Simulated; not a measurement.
**BH₃− (doublet): one geometry, many settings at a displaced geometry (v2)**

Aim: run BH₃− (doublet) at one geometry under a spread of methods and options, and see what each costs and gives.

Computed with an electronic-structure code, Gaussian basis. Level: the settings change from run to run.

20 further runs of the same task are left out: 4 for a known fault of the program, 8 that didn't finish, 8 set aside as unsound or not needed.

### Step 1. The geometry

The geometry is a PBE0/def2-TZVPD stationary point (not a proven minimum) with its atoms shifted at random (size 0.100 Å).

4 atoms, charge -1, spin multiplicity 2.

Atoms are counted from 1 here; the program's logs count them from 0.

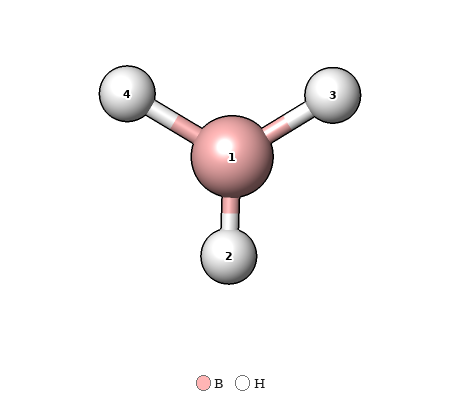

The geometry (boron pink, hydrogen white); atoms are numbered from 1 in the order of the file.

### Step 2. BCCD(T)/6-31G

in.yaml

```yaml
crystal:
  periodic: [false, false, false]
  atoms:
    - {symbol: B, position_ang: [0.018817, 0.006921, -0.002669]}
    - {symbol: H, position_ang: [1.069716, 0.029892, 0.012158]}
    - {symbol: H, position_ang: [-0.689960, 1.028466, -0.002822]}
    - {symbol: H, position_ang: [-0.581580, -1.132591, 0.019292]}
basis:
  gaussian: {orbitals: 6-31G}
total_charge: -1
magnetization: {spin_polarized: false, initial_magnetization: 1}
hamiltonian: {xc: {name: PBE}}
correlation: {method: bccd_t, electrons: all}
```

Launch:

```console
$ dft run in.yaml --threads 1 --pin off --events-out ev --progress --plain --max-ram 2393MiB
```

The log of the run:

```text
Functional definition: PBE
  name "PBE"
  cite "Perdew, Burke & Ernzerhof, Phys. Rev. Lett. 77, 3865 (1996) doi:10.1103/PhysRevLett.77.3865"
  parent pbe
  parameter kappa = 0.804
  parameter beta = 0.06672455060314922
  exchange = pbe_x(kappa = kappa, mu = beta*pi^2/3)
  correlation = pbe_c(beta = beta)
222 factors; integrals over basis functions are off by at most 3.1e-4 eV
mean field evaluation 1: about -720.6113 eV, gradient 6.8e0 eV
mean field evaluation 2: about -720.5973 eV, gradient 6.8e0 eV
mean field evaluation 4: about -720.7883 eV, gradient 1.2e0 eV
mean field evaluation 8: about -720.7932 eV, gradient 4.4e-4 eV
mean field -720.79317522 eV, -26.4886606181 hartree, gradient 7.3e-6 eV, S^2 0.750000; 0 other end points of the search recorded, 0 dependent functions left out
mean field evaluation 16: about -715.7327 eV, gradient 6.9e-1 eV
reference -715.59103140 eV, -26.2974853589 hartree; 5, 4 occupied and 10, 11 virtual orbitals, 222 factors
second order -1.72507267 eV of doubles, -0.10691360 eV of singles
cycle   1  -2.17737285 eV  change   -3.5e-1 eV  update   4.6e-2
cycle   2  -2.30743319 eV  change   -1.3e-1 eV  update   1.8e-2
cycle   3  -2.32233746 eV  change   -1.5e-2 eV  update   5.9e-3
cycle   4  -2.32123991 eV  change    1.1e-3 eV  update   2.1e-3
cycle   5  -2.32177326 eV  change   -5.3e-4 eV  update   6.6e-4
cycle   6  -2.32190800 eV  change   -1.3e-4 eV  update   1.7e-4
cycle   7  -2.32201450 eV  change   -1.1e-4 eV  update   5.2e-5
cycle   8  -2.32201021 eV  change    4.3e-6 eV  update   1.4e-5
cycle   9  -2.32201583 eV  change   -5.6e-6 eV  update   3.3e-6
perturbative correction -0.03129399 eV, -0.0011500328 hartree
Total energy: -717.94434122 eV, -26.3839678997 hartree
```

Run time: 0.42 s. Hardware: 1 thread of Intel Xeon Platinum 8375C at 2.90GHz, shared host.

From the report: correlation -2.3533 eV; largest double amplitude 0.05.

### Step 3. MP2 on ROHF/6-31++G**

in.yaml, as its differences from that of step 2:

```diff
@@ -8,6 +8,6 @@
 basis:
-  gaussian: {orbitals: 6-31G}
+  gaussian: {orbitals: "6-31++G**"}
 total_charge: -1
 magnetization: {spin_polarized: false, initial_magnetization: 1}
-hamiltonian: {xc: {name: PBE}}
-correlation: {method: bccd_t, electrons: all}
+correlation: {method: mp2, electrons: all}
+output: {forces: true}
```

Same command.

The log of the run:

```text
Functional definition: HF
  name "HF"
  cite "Fock, Z. Phys. 61, 126 (1930) doi:10.1007/BF01340294"
  parent pbe
  exchange = exact_x
  correlation = 0
334 factors; integrals over basis functions are off by at most 1.3e-3 eV
mean field evaluation 1: about -716.1430 eV, gradient 1.2e1 eV
mean field evaluation 2: about -716.1404 eV, gradient 1.2e1 eV
mean field evaluation 4: about -716.9412 eV, gradient 1.5e0 eV
mean field evaluation 8: about -716.9528 eV, gradient 3.5e-3 eV
mean field evaluation 16: about -716.2944 eV, gradient 3.8e0 eV
mean field -716.95281792 eV, -26.3475300906 hartree, gradient 3.0e-6 eV, S^2 0.750000; 3 other end points of the search recorded, 0 dependent functions left out
mean field evaluation 32: about -716.9865 eV, gradient 2.7e-4 eV
reference -716.95281792 eV, -26.3475300906 hartree; 5, 4 occupied and 32, 33 virtual orbitals, 334 factors
second order -3.06279760 eV of doubles, -0.01888992 eV of singles
the calculation of the forces begins
Total energy: -720.03450545 eV, -26.4607800183 hartree
Atom 0 at     0.018817     0.006921    -0.002669 Å, force    -6.333546    -0.909977    -0.024204 eV/Å
Atom 1 at     1.069716     0.029892     0.012158 Å, force     5.211808     0.240680     0.063412 eV/Å
Atom 2 at    -0.689960     1.028466    -0.002822 Å, force     0.499017    -0.634833    -0.006399 eV/Å
Atom 3 at    -0.581580    -1.132591     0.019292 Å, force     0.622721     1.304130    -0.032809 eV/Å
Dipole moment:     0.078384     0.026078     0.016672 e Å
```

Wall time 0.46 s (1 thread of Intel Xeon Platinum 8375C at 2.90GHz, shared host).

### Step 4. CCSD(T) on UHF/def2-SVPD

in.yaml, as its differences from that of step 3:

```diff
@@ -8,6 +8,6 @@
 basis:
-  gaussian: {orbitals: "6-31++G**"}
+  gaussian: {orbitals: def2-SVPD}
 total_charge: -1
-magnetization: {spin_polarized: false, initial_magnetization: 1}
-correlation: {method: mp2, electrons: all}
-output: {forces: true}
+magnetization: {spin_polarized: true, initial_magnetization: 1}
+correlation: {method: ccsd_t, electrons: outside_noble_gas}
+scf: {lower_state_search: off}
```

Launched as before.

The log of the run:

```text
Functional definition: HF
  name "HF"
  cite "Fock, Z. Phys. 61, 126 (1930) doi:10.1007/BF01340294"
  parent pbe
  exchange = exact_x
  correlation = 0
these checks for a lower state are left out or cut short: stability, starts, cluster_reference, orbital_swaps, neighbouring_geometries, increment
437 factors; integrals over basis functions are off by at most 1.1e-3 eV
mean field evaluation 1: about -715.2957 eV, gradient 8.5e0 eV
mean field evaluation 2: about -715.2955 eV, gradient 8.5e0 eV
mean field evaluation 4: about -716.0157 eV, gradient 7.3e-1 eV
mean field evaluation 8: about -716.0240 eV, gradient 3.5e-4 eV
mean field -716.02399345 eV, -26.3133964208 hartree, gradient 1.9e-6 eV, S^2 0.761700; 0 other end points of the search recorded, 0 dependent functions left out
1 core orbitals not correlated: weight in the atoms' cores, before any rotation towards them, 1.000 or more for the frozen orbitals, at most 0.000 for the correlated occupied ones
reference -716.02399345 eV, -26.3133964208 hartree; 4, 3 occupied and 39, 40 virtual orbitals, 437 factors
second order -3.14153288 eV of doubles, -0.00000000 eV of singles
cycle   1  -3.63957997 eV  change   -5.0e-1 eV  update   4.7e-2
cycle   2  -3.79425002 eV  change   -1.5e-1 eV  update   1.6e-2
cycle   3  -3.80304409 eV  change   -8.8e-3 eV  update   4.7e-3
cycle   4  -3.80318505 eV  change   -1.4e-4 eV  update   1.6e-3
cycle   5  -3.80309118 eV  change    9.4e-5 eV  update   6.6e-4
cycle   6  -3.80319535 eV  change   -1.0e-4 eV  update   2.0e-4
cycle   7  -3.80325908 eV  change   -6.4e-5 eV  update   6.7e-5
cycle   8  -3.80325958 eV  change   -5.0e-7 eV  update   2.5e-5
cycle   9  -3.80325340 eV  change    6.2e-6 eV  update   1.1e-5
cycle  10  -3.80325420 eV  change   -8.0e-7 eV  update   6.9e-6
perturbative correction -0.08812579 eV, -0.0032385629 hartree
Total energy: -719.91537344 eV, -26.4564019977 hartree
Checks for a lower state left out: stability, starts, cluster_reference, orbital_swaps, neighbouring_geometries, increment
```

It took 0.67 s on 1 thread of Intel Xeon Platinum 8375C at 2.90GHz, shared host.

From the report: ⟨S²⟩ of the determinant 0.762 (pure doublet: 0.75); correlation -3.8914 eV; T1 0.010; largest double amplitude 0.03.

### Step 5. HF/aug-cc-pVDZ

in.yaml

```yaml
crystal:
  periodic: [false, false, false]
  atoms:
    - {symbol: B, position_ang: [0.018817, 0.006921, -0.002669]}
    - {symbol: H, position_ang: [1.069716, 0.029892, 0.012158]}
    - {symbol: H, position_ang: [-0.689960, 1.028466, -0.002822]}
    - {symbol: H, position_ang: [-0.581580, -1.132591, 0.019292]}
basis:
  gaussian: {orbitals: aug-cc-pVDZ}
total_charge: -1
magnetization: {spin_polarized: false, initial_magnetization: 1}
hamiltonian: {xc: hf}
output: {orbitals: {seedname: orbitals}}
```

The command is unchanged.

The log of the run:

```text
Functional definition: HF
  name "HF"
  cite "Fock, Z. Phys. 61, 126 (1930) doi:10.1007/BF01340294"
  parent pbe
  exchange = exact_x
  correlation = 0
492 factors; their error is unknown
mean field evaluation 1: about -715.9997 eV, gradient 1.3e1 eV
mean field evaluation 2: about -716.8362 eV, gradient 4.5e0 eV
mean field evaluation 4: about -716.9329 eV, gradient 2.9e-1 eV
mean field evaluation 8: about -716.9351 eV, gradient 6.8e-2 eV
mean field evaluation 16: about -716.9462 eV, gradient 4.4e-5 eV
mean field evaluation 32: about -716.7904 eV, gradient 1.3e0 eV
mean field evaluation 64: about -716.1608 eV, gradient 2.0e0 eV
mean field evaluation 96: about -716.5951 eV, gradient 9.5e-1 eV
mean field -716.94618878 eV, -26.3472864740 hartree, gradient 2.3e-5 eV, S^2 0.750000; 2 other end points of the search recorded, 0 dependent functions left out
reference -716.94618878 eV, -26.3472864740 hartree; 5, 4 occupied and 45, 46 virtual orbitals, 492 factors
Total energy: -716.94618878 eV, -26.3472864740 hartree
```

It took 0.21 s on 1 thread of Intel Xeon Platinum 8375C at 2.90GHz, shared host.

### Step 6. CCSD on ROHF/6-31++G**

in.yaml, as its differences from that of step 5:

```diff
@@ -8,6 +8,6 @@
 basis:
-  gaussian: {orbitals: aug-cc-pVDZ}
+  gaussian: {orbitals: "6-31++G**"}
 total_charge: -1
 magnetization: {spin_polarized: false, initial_magnetization: 1}
-hamiltonian: {xc: hf}
-output: {orbitals: {seedname: orbitals}}
+correlation: {method: ccsd, electrons: outside_noble_gas}
+output: {forces: true}
```

Same command.

The log of the run:

```text
Functional definition: HF
  name "HF"
  cite "Fock, Z. Phys. 61, 126 (1930) doi:10.1007/BF01340294"
  parent pbe
  exchange = exact_x
  correlation = 0
334 factors; integrals over basis functions are off by at most 1.3e-3 eV
mean field evaluation 1: about -716.1430 eV, gradient 1.2e1 eV
mean field evaluation 2: about -716.1404 eV, gradient 1.2e1 eV
mean field evaluation 4: about -716.9412 eV, gradient 1.5e0 eV
mean field evaluation 8: about -716.9528 eV, gradient 3.5e-3 eV
mean field evaluation 16: about -716.9539 eV, gradient 2.7e-1 eV
mean field evaluation 32: about -715.8334 eV, gradient 2.4e-1 eV
mean field evaluation 64: about -715.0593 eV, gradient 1.7e0 eV
mean field evaluation 96: about -714.6560 eV, gradient 1.5e0 eV
mean field -716.95281792 eV, -26.3475300906 hartree, gradient 3.0e-6 eV, S^2 0.750000; 5 other end points of the search recorded, 0 dependent functions left out
mean field evaluation 128: about -716.9853 eV, gradient 1.5e-1 eV
determinant -716.95281792 eV, -26.3475300906 hartree, with singles and doubles -720.50574233 eV, -26.4780976543 hartree
determinant -715.81271100 eV, -26.3056319341 hartree, with singles and doubles -719.08499334 eV, -26.4258860921 hartree
determinant -714.68314352 eV, -26.2641210947 hartree, with singles and doubles -717.93696441 eV, -26.3836968071 hartree
1 core orbitals not correlated: weight in the atoms' cores, before any rotation towards them, 1.000 or more for the frozen orbitals, at most 0.000 for the correlated occupied ones
reference -716.95281792 eV, -26.3475300906 hartree; 4, 3 occupied and 32, 33 virtual orbitals, 334 factors
second order -2.92845994 eV of doubles, -0.01879238 eV of singles
cycle   1  -3.52622036 eV  change   -1.8e-1 eV  update   2.1e-2
cycle   2  -3.53520297 eV  change   -9.0e-3 eV  update   7.3e-3
cycle   3  -3.53884600 eV  change   -3.6e-3 eV  update   3.3e-3
cycle   4  -3.53947406 eV  change   -6.3e-4 eV  update   1.1e-3
cycle   5  -3.53969563 eV  change   -2.2e-4 eV  update   5.6e-4
cycle   6  -3.53985374 eV  change   -1.6e-4 eV  update   2.1e-4
cycle   7  -3.53989308 eV  change   -3.9e-5 eV  update   4.5e-5
cycle   8  -3.53989589 eV  change   -2.8e-6 eV  update   1.2e-5
cycle   9  -3.53989616 eV  change   -2.7e-7 eV  update   5.8e-6
cycle  10  -3.53989710 eV  change   -9.3e-7 eV  update   3.0e-6
cycle  11  -3.53989711 eV  change   -1.2e-8 eV  update   1.4e-6
cycle  12  -3.53989673 eV  change    3.8e-7 eV  update   5.2e-7
the calculation of the forces begins
Total energy: -720.49271465 eV, -26.4776188960 hartree
Atom 0 at     0.018817     0.006921    -0.002669 Å, force    -6.288098    -0.898380    -0.022150 eV/Å
Atom 1 at     1.069716     0.029892     0.012158 Å, force     5.218026     0.239670     0.062328 eV/Å
Atom 2 at    -0.689960     1.028466    -0.002822 Å, force     0.472179    -0.595387    -0.007417 eV/Å
Atom 3 at    -0.581580    -1.132591     0.019292 Å, force     0.597892     1.254096    -0.032760 eV/Å
Dipole moment:     0.075795     0.025043     0.023991 e Å
```

It took 1.9 s on 1 thread of Intel Xeon Platinum 8375C at 2.90GHz, shared host.

From the report: correlation -3.5399 eV; T1 0.027; largest double amplitude 0.04.

### Step 7. CCSD/aug-cc-pVDZ

in.yaml

```yaml
crystal:
  periodic: [false, false, false]
  atoms:
    - {symbol: B, position_ang: [0.018817, 0.006921, -0.002669]}
    - {symbol: H, position_ang: [1.069716, 0.029892, 0.012158]}
    - {symbol: H, position_ang: [-0.689960, 1.028466, -0.002822]}
    - {symbol: H, position_ang: [-0.581580, -1.132591, 0.019292]}
basis:
  gaussian: {orbitals: aug-cc-pVDZ, point_charges: [{charge: 0.50, position_ang: [5.075, 0.062, 0.567]}]}
total_charge: -1
magnetization: {spin_polarized: true, initial_magnetization: 1}
hamiltonian: {xc: {name: B3LYP}}
correlation: {method: ccsd, electrons: all}
```

Same command.

The log of the run:

```text
Functional definition: B3LYP
  name "B3LYP"
  cite "Stephens, Devlin, Chabalowski & Frisch, J. Phys. Chem. 98, 11623 (1994) doi:10.1021/j100096a001"
  cite "Becke, Phys. Rev. A 38, 3098 (1988) doi:10.1103/PhysRevA.38.3098"
  cite "Lee, Yang & Parr, Phys. Rev. B 37, 785 (1988) doi:10.1103/PhysRevB.37.785"
  cite "Vosko, Wilk & Nusair, Can. J. Phys. 58, 1200 (1980) doi:10.1139/p80-159"
  parameter a0 = 0.2
  parameter ax = 0.72
  parameter ac = 0.81
  exchange = (1 - a0 - ax)*slater_x + ax*b88_x + a0*exact_x
  correlation = (1 - ac)*vwn_rpa_c + ac*lyp_c
479 factors; integrals over basis functions are off by at most 7.9e-4 eV
mean field evaluation 1: about -724.5189 eV, gradient 8.5e0 eV
mean field evaluation 2: about -724.5155 eV, gradient 8.5e0 eV
mean field evaluation 4: about -725.2155 eV, gradient 1.3e0 eV
mean field evaluation 8: about -725.2814 eV, gradient 3.2e-1 eV
mean field evaluation 16: about -725.2829 eV, gradient 1.2e-3 eV
mean field evaluation 32: about -724.6078 eV, gradient 3.4e0 eV
a density is far from that of the atoms, so the factors are made again for it
485 factors; integrals over basis functions are off by at most 7.9e-4 eV
mean field evaluation 64: about -725.2829 eV, gradient 3.9e-5 eV
mean field evaluation 96: about -725.2788 eV, gradient 2.0e-1 eV
mean field evaluation 128: about -725.2827 eV, gradient 6.5e-2 eV
mean field -725.28294295 eV, -26.6536565391 hartree, gradient 2.3e-6 eV, S^2 0.751035; 8 other end points of the search recorded, 0 dependent functions left out
reference -718.25001179 eV, -26.3952010860 hartree; 5, 4 occupied and 45, 46 virtual orbitals, 485 factors
second order -3.21776546 eV of doubles, -0.15708434 eV of singles
cycle   1  -3.77989183 eV  change   -4.1e-1 eV  update   5.7e-2
cycle   2  -3.92881737 eV  change   -1.5e-1 eV  update   2.0e-2
cycle   3  -3.94657506 eV  change   -1.8e-2 eV  update   1.3e-2
cycle   4  -3.94344937 eV  change    3.1e-3 eV  update   1.1e-2
cycle   5  -3.94300296 eV  change    4.5e-4 eV  update   9.8e-3
cycle   6  -3.94535930 eV  change   -2.4e-3 eV  update   8.8e-3
cycle   7  -3.95046229 eV  change   -5.1e-3 eV  update   6.9e-3
cycle   8  -3.94836997 eV  change    2.1e-3 eV  update   3.3e-3
cycle   9  -3.95350696 eV  change   -5.1e-3 eV  update   2.2e-3
cycle  10  -3.95051948 eV  change    3.0e-3 eV  update   1.4e-3
cycle  11  -3.95082313 eV  change   -3.0e-4 eV  update   6.2e-4
cycle  12  -3.95130527 eV  change   -4.8e-4 eV  update   4.2e-4
cycle  13  -3.95149538 eV  change   -1.9e-4 eV  update   1.7e-4
cycle  14  -3.95150094 eV  change   -5.6e-6 eV  update   2.7e-5
cycle  15  -3.95146735 eV  change    3.4e-5 eV  update   2.2e-5
cycle  16  -3.95146238 eV  change    5.0e-6 eV  update   7.0e-6
WARN: the results are in doubt because among natural orbitals the method converges to other amplitudes
Total energy: -722.20147417 eV, -26.5404146501 hartree
In doubt: among natural orbitals the method converges to other amplitudes
```

Wall time 7.5 s (1 thread of Intel Xeon Platinum 8375C at 2.90GHz, shared host).

From the report: ⟨S²⟩ of the determinant 0.751 (pure doublet: 0.75); correlation -3.9515 eV; T1 0.089; largest double amplitude 0.03. The orbitals are Kohn-Sham ones, so correlation energy and T1 don't compare with those on Hartree-Fock orbitals. The program marks this result as in doubt; its last lines say why.

### Step 8. All runs side by side

Where basis and cores are those of an earlier UCCSDT(Q)/aug-cc-pVDZ run (-720.8887 eV), and the state is the same kind, the miss against it is given. † marks a result that the program doubts.

```csv
level,correlated,functions,energy (eV),from UCCSDT(Q) (meV),time
BCCD(T)/6-31G (on PBE orbitals),all,15,-717.9443,,0.42 s
MP2 on ROHF/6-31++G**,all,37,-720.0345,,0.46 s
CCSD(T) on UHF/def2-SVPD,outside noble gas,44,-719.9154,,0.67 s
HF/aug-cc-pVDZ,,50,-716.9462,3942.5,0.21 s
CCSD on ROHF/6-31++G**,outside noble gas,37,-720.4927,,1.9 s
"CCSD/aug-cc-pVDZ (beside a point charge, on B3LYP orbitals) †",all,50,-722.2015,,7.5 s
```

### Step 9. Summary of results

| quantity | value |
| --- | --- |
| runs | 6 |
| quickest | HF/aug-cc-pVDZ, 0.21 s |
| slowest | CCSD/aug-cc-pVDZ (beside a point charge, on B3LYP orbitals) †, 7.5 s |

What this shows: Total energies in different bases, with other cores or another treatment of relativity can't be set against each other. CCSD/aug-cc-pVDZ (beside a point charge, on B3LYP orbitals) † took 36 times as long as HF/aug-cc-pVDZ; the jobs differ in more than the method. Hartree-Fock, CASSCF and CASCI lack dynamic correlation by design.
